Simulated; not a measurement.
**HgS (Cinnabar): a many-body input that goes wrong, and its mend**

What is wrong with this input for HgS (Cinnabar)?

Calculated with an electronic-structure code; G0W0 on PBE, plane waves, PAW.

### 1. Starting point

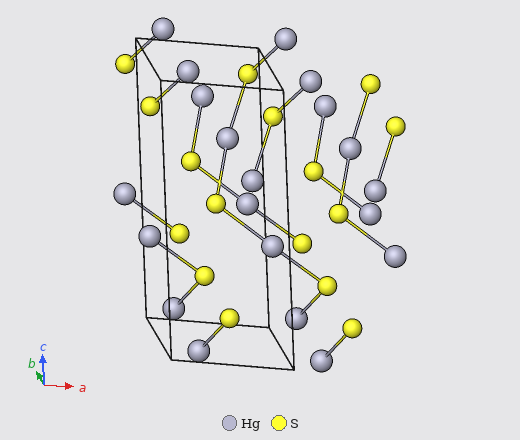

The starting structure, seen slightly off an axis (mercury light grey, sulfur yellow). 2×2×1 cells are drawn. Some periodic images of atoms are drawn too.

The cell and positions come from the Crystallography Open Database and are kept as given unless a step says otherwise. Spin-orbit coupling is left out unless a step names it. The default PAW set here is soft_2. Its files were made with PBE.

### 2. First try

input.yaml reads:

```yaml
crystal:
  lattice:
    - [4.145, 0.0, 0.0]
    - [-2.0725, 3.5896752987, 0.0]
    - [0.0, 0.0, 9.496]
  atoms:
    - { symbol: Hg, position: [0.7198, 0.0, 0.6666666667] }
    - { symbol: Hg, position: [0.0, 0.7198, 0.3333333333] }
    - { symbol: Hg, position: [0.2802, 0.2802, 0.0] }
    - { symbol: S, position: [0.4889, 0.0, 0.1666666667] }
    - { symbol: S, position: [0.0, 0.4889, 0.8333333333] }
    - { symbol: S, position: [0.5111, 0.5111, 0.5] }
kpoints:
  mp_grid: { grid: [6, 6, 2] }
hamiltonian:
  xc: pbe
scf:
  occupations: { method: fermi_dirac, width: 1.0 }
gw:
  n_empty_bands: 149
  ecut_chi: 60
  qp_bands: [v2, c2]
  qp_kpoints: band_edges
  screening: { model: contour_deformation }
```

On the command line:

```console
$ dft run input.yaml --threads 3 --pin off --max-ram 92160MiB --backend cuda --events-out ev --progress --plain --runs-dir out --devices 1 --max-vram 13GiB  # rebuilt from the run's record
```

Numbers of over 12 decimals in the logs are rounded to 6 here.

What it wrote:

```text
band count auto-derived: 72 (N_el = 78.0; filled up to band 39; 47 by the electrons, moments and atoms)
GPUs: using 1 of 1 available (devices: 1).
Engine: dft, x86_64-unknown-linux-gnu
Pseudopotentials: kind: paw
Pseudopotential: Hg, paw, valence charge 20, recommended cutoff 420 eV (normal), Hg.paw
Pseudopotential: S, paw, valence charge 6, recommended cutoff 420 eV (normal), S.paw
Functional definition: PBE
  parameter kappa = 0.804
  parameter beta = 0.066725
  exchange = pbe_x(kappa = kappa, mu = beta*pi^2/3)
  correlation = pbe_c(beta = beta)
device memory: the entry about to start is reckoned to put 2.9 GiB on a device that reports 35.0 GiB free (of which the cap on the GPU budget leaves the run 13.0 GiB)
GPU FFT provider: cuFFT
GPU libraries: cuBLAS 13.8.2, cuFFT 12.4.0, cuSOLVER 12.3.4
Crystal: 6 atoms, lattice volume = 141.293 Å³
Basis set: ecut = 420 eV, 2683 PW (Γ)
Bands: 72, of which v1, the nominal top of the filled ones, is band 39 counted from 1 (38 counted from 0)
Symmetry: 6 space group operations
Space group: P3221 (ITA 154), of the structure as read, at distance tolerance 5.2e-5 Å
k-points: 14 of 72 (time reversal used)
Non-local potential: Hg, projectors of the file, l = 0: 3, l = 1: 2, l = 2: 2, l = 3: 1
Non-local potential: S, projectors of the file, l = 0: 2, l = 1: 2, l = 2: 2
PAW form: soft (Blöchl's): semilocal exchange-correlation on the pseudo side does not see the compensation charge
PAW one-centre angular grid: Hg, 590 points (default); XC on 64 Gauss nodes
PAW one-centre angular grid: S, 110 points (default); XC on 64 Gauss nodes
Initial density: superposition of atomic densities (neutral atoms: chi_scale 0, normalization atom), corrected by the library's trained network
Initial wavefunctions: pseudopotential atomic-orbital guess
GPU buffer pool allocated for 57600 grid points (all kernels)
GPU transforms: local potential and band sums: pruned to the plane-wave sphere, on 27×27×64
Functional: x = pbe(κ = 0.804, μ = 0.219515), c = pbe(β = 0.066725)
SCF iter   1: F=—  HF=-44149.617493 eV  |F-HF|=—  |Δ(HF+E_count)|=         —  Δρ=8.10e-3  dr2=9.86e-2  ethr=1.77e-3  ⟨swp⟩=8.3  Hψ=4852  notcnv=0
preconditioner: auto → LDOS  [metal: Δε(μ)=1.446 eV  Ē_g=16.970 eV  σ=1.000 eV  W_gap=0.33  n_scr=36 (ndim 8)  ℏωp=23.0 eV  f_vac=0.026  D(μ)=1.87/eV (n_scr^D=4)  β→1.0]
SCF iter   2: F=—  HF=-44149.592311 eV  |F-HF|=—  |Δ(HF+E_count)|=   2.52e-2  Δρ=1.48e-3  dr2=1.76e-3  ethr=1.26e-4  ⟨swp⟩=2.0  Hψ=1219  notcnv=0
SCF iter   3: F=—  HF=-44149.592487 eV  |F-HF|=—  |Δ(HF+E_count)|=   1.77e-4  Δρ=2.67e-4  dr2=1.38e-4  ethr=2.26e-6  ⟨swp⟩=2.0  Hψ=1416  notcnv=0
SCF iter   4: F=—  HF=-44149.592466 eV  |F-HF|=—  |Δ(HF+E_count)|=   2.10e-5  Δρ=1.36e-4  dr2=2.82e-5  ethr=1.77e-7  ⟨swp⟩=2.5  Hψ=1515  notcnv=0
SCF iter   5: F=—  HF=-44149.592458 eV  |F-HF|=—  |Δ(HF+E_count)|=   8.30e-6  Δρ=1.49e-5  dr2=2.73e-7  ethr=3.61e-8  ⟨swp⟩=3.0  Hψ=1661  notcnv=0
SCF iter   6: F=-44149.592458 eV  HF=-44149.592458 eV  |F-HF|=1.86e-9  |Δ(HF+E_count)|=   1.11e-7  Δρ=5.00e-6  dr2=2.95e-8  ethr=1.28e-10  ⟨swp⟩=6.3  Hψ=3132  notcnv=0
SCF 1 converged in 6 iterations: F = -44149.592458 eV  dr2 = 2.95e-8
[...]
device memory: the entry about to start is reckoned to put 3.6 GiB (of the 3.7 GiB reckoned in all, the device holds 0.1 GiB already) on a device that reports 35.0 GiB free (of which the cap on the GPU budget leaves the run 13.0 GiB)
NSCF: frozen V_eff on 14 k-points
[...]
device memory: the entry about to start is reckoned to put 4.4 GiB on a device that reports 35.0 GiB free (of which the cap on the GPU budget leaves the run 13.0 GiB)
NSCF: frozen V_eff on 14 k-points
SCF converged after 6 iterations
Free energy (F): -44149.592458 eV
Harris-Foulkes:  -44149.592458 eV  (|F-HF|=1.86e-9)
Internal energy: -44142.720619 eV  (E = F + TS)
E sigma→0 (E₀):  -44146.156538 eV
Entropy (-TS):   -6.871840 eV (-1145.307 meV/atom)
Fermi energy:    9.966839 eV
--- Per-component energies (eV) ---
  E_band       = -1420.752720
  E_kinetic    = 2133.946442
  E_local      = -9764.094146  (includes V_loc(G=0)·N_el)
  E_nonlocal   = 303.170042
  E_hartree    = 4146.040424
  E_xc         = -951.986382
  E_vxc        = -1048.359872  (∫ρ·V_xc dr)
  E_paw        = -31633.179853  (= ΣΔE_a)
  E_vpaw       = -1337.489397  (= ΣTr[D̂ρ^β])
  E_aug_tail   = 0.002788  (compensation charges beyond the density's cutoff)
  E_ewald      = -8376.619933
  E_smearing   = -6.871840  (= −TS)
  E_closure    = 0.000000  (closes the sum)
  Σ components = -44149.592458   (vs F -44149.592458, Δ=0.00e0)
--- Band table (eV; the first three rows and the last of 14) ---
  k-point 0: bands = [... 35 lower, 7.4471, 8.4048, 8.7476, 8.7476, 10.2671, 12.2299, 12.2299, 13.7830, ... 29 higher]
  k-point 1: bands = [... 35 lower, 7.4967, 8.6624, 8.7497, 8.7497, 11.1859, 11.1859, 11.9025, 13.6858, ... 29 higher]
  k-point 2: bands = [... 35 lower, 7.7169, 8.0094, 8.3886, 8.6425, 10.7709, 12.3853, 12.7178, 13.1620, ... 29 higher]
  k-point 13: bands = [... 35 lower, 6.8079, 6.8440, 6.8440, 8.2399, 11.6086, 12.2459, 12.2459, 13.8177, ... 29 higher]
```

It took 9.6 s on 1 × NVIDIA H100 80GB HBM3 (shared by 6 runs) with 3 threads of AMD EPYC 7R13 (Zen 3), shared host; peak memory 1.1 GiB.

The column dr2 measures how far the density is from self-consistency, as an energy; F and HF (Harris–Foulkes) agree once it is small.

Q: What is the fault?

The self-consistent loop converged; the step after it was not made.

The fault: smeared occupations of electronvolts. A wide smearing fills conduction states and empties valence ones, so the start is no longer the insulator.

### 3. A better input

Now the one-shot GW correction: screening in the RPA, then the self-energy of the levels asked for.

input.yaml, as its differences from that of step 2:

```diff
@@ -17,3 +17,3 @@
 scf:
-  occupations: { method: fermi_dirac, width: 1.0 }
+  occupations: { method: fixed }
 gw:
```

What it wrote:

```text
GPUs: using 1 of 1 available (devices: 1).
[...]
GPU FFT provider: cuFFT
GPU libraries: cuBLAS 13.8.2, cuFFT 12.4.0, cuSOLVER 12.3.4
Crystal: 6 atoms, lattice volume = 141.293 Å³
Basis set: ecut = 420 eV, 2683 PW (Γ)
Bands: 47, of which v1, the nominal top of the filled ones, is band 39 counted from 1 (38 counted from 0)
[... 1 set-up line as in the run before ...]
[...]
k-points: 14 of 72 (time reversal used)
[...]
GPU buffer pool allocated for 57600 grid points (all kernels)
[...]
SCF iter   1: F=—  HF=-44147.267623 eV  |F-HF|=—  |Δ(HF+E_count)|=         —  Δρ=1.48e-3  dr2=2.17e-3  ethr=1.77e-3  ⟨swp⟩=5.2  Hψ=2259  notcnv=0  defer=80
[...]
SCF iter   6: F=-44147.268770 eV  HF=-44147.268770 eV  |F-HF|=1.22e-8  |Δ(HF+E_count)|=   1.15e-7  Δρ=3.28e-6  dr2=1.77e-8  ethr=1.28e-10  ⟨swp⟩=9.6  Hψ=2406  notcnv=0
SCF 1 converged in 6 iterations: F = -44147.268770 eV  dr2 = 1.77e-8
[...]
0    38      8.8962   -20.6559     2.6362   -17.8501  0.7519     8.7262     8.7267  root
     0    39      8.8962   -20.6559     2.6362   -17.8501  0.7519     8.7262     8.7267  root
     0    40     10.3439   -15.3534    -2.4444   -18.3800  0.7807    10.9295    10.9261  root
     0    41     12.2862    -9.8380    -3.5504   -13.8613  0.7862    12.7627    12.7590  root
     1    38      8.8924   -20.9159     2.6481   -18.0933  0.7530     8.7175     8.7179  root
     1    39      8.8924   -20.9159     2.6481   -18.0933  0.7530     8.7175     8.7179  root
     1    40     11.2644   -13.4965    -3.1870   -17.3633  0.7768    11.9508    11.9442  root
     1    41     11.2644   -13.4965    -3.1870   -17.3633  0.7768    11.9508    11.9442  root
[...]
12    38      8.1071   -20.1181     2.6564   -17.2394  0.7501     7.8839     7.8848  root
    12    39      8.1071   -20.1181     2.6564   -17.2394  0.7501     7.8839     7.8848  root
    12    40     11.3863   -10.5170    -3.5067   -14.6247  0.7897    11.9923    11.9873  root
    12    41     11.7091   -10.4553    -3.5763   -14.6674  0.7805    12.3515    12.3448  root
[key lines of the parts left out:]
SCF converged after 6 iterations
Free energy (F): -44147.268770 eV
Fermi energy:    8.896247 eV
```

Run time: 20 s. Hardware: 1 × NVIDIA H100 80GB HBM3 (shared by 6 runs) with 3 threads; peak memory 1.3 GiB.

Numbers from this step:

```yaml
bands_summed: 188
rpa_eps_infinity_on_this_mesh_eigenvalues: 7.359, 7.359, 9.654
plane_waves_in_the_screening_matrix: 149
q_points_in_the_mesh: 72
g0w0_gap_on_the_mesh: 2.199 eV
k_of_the_valence_top: 0, 0, 0
k_of_the_conduction_bottom: 0, 0, 0
starting_gap_on_the_mesh: 1.448 eV
z_at_the_valence_top: 0.7519
z_at_the_conduction_bottom: 0.7807
least_direct_g0w0_gap_on_the_computed_points: 2.199 eV
```

The gap on the mesh goes from 1.45 eV to 2.20 eV, a correction of +0.75 eV. Between the two edge states, bare exchange in place of the xc potential would open the gap by 5.83 eV, and correlation takes back 5.08 eV.

### 4. What came out

| Property | Result |
| --- | --- |
| first try | the many-body step was refused after 9.6 s |
| better run | G0W0 gap on the mesh 2.20 eV (6×6×2 mesh, 149 empty bands, screening to 60 eV) |

The second run differs in: smearing (eV). Bands and cutoff are finite, so the gap is not at the basis limit. The miss can reach some tenths of an eV and take either sign; the mesh is an error of its own. The many-body steps are scalar-relativistic: spin-orbit coupling is not in them.

[Paths, hosts, dates, memory and timing lines, banners, echoed tables and standing remarks are left out of the program output.]

[Logs are printed without paths, hosts, clocks, repeated set-up lines and the standing remarks that a program may print on its own settings, such as how far it seeks lower states.]

[Runs of the session that timed out or met a known fault of the program may be left out.]

[Cells called generated may have been cut or substituted from an entry of the Crystallography Open Database or the Materials Project.]

[Hosts, paths, dates, database ids (printed as entryN), source tags and the programs' standing remarks are cut or masked in the printed files.]
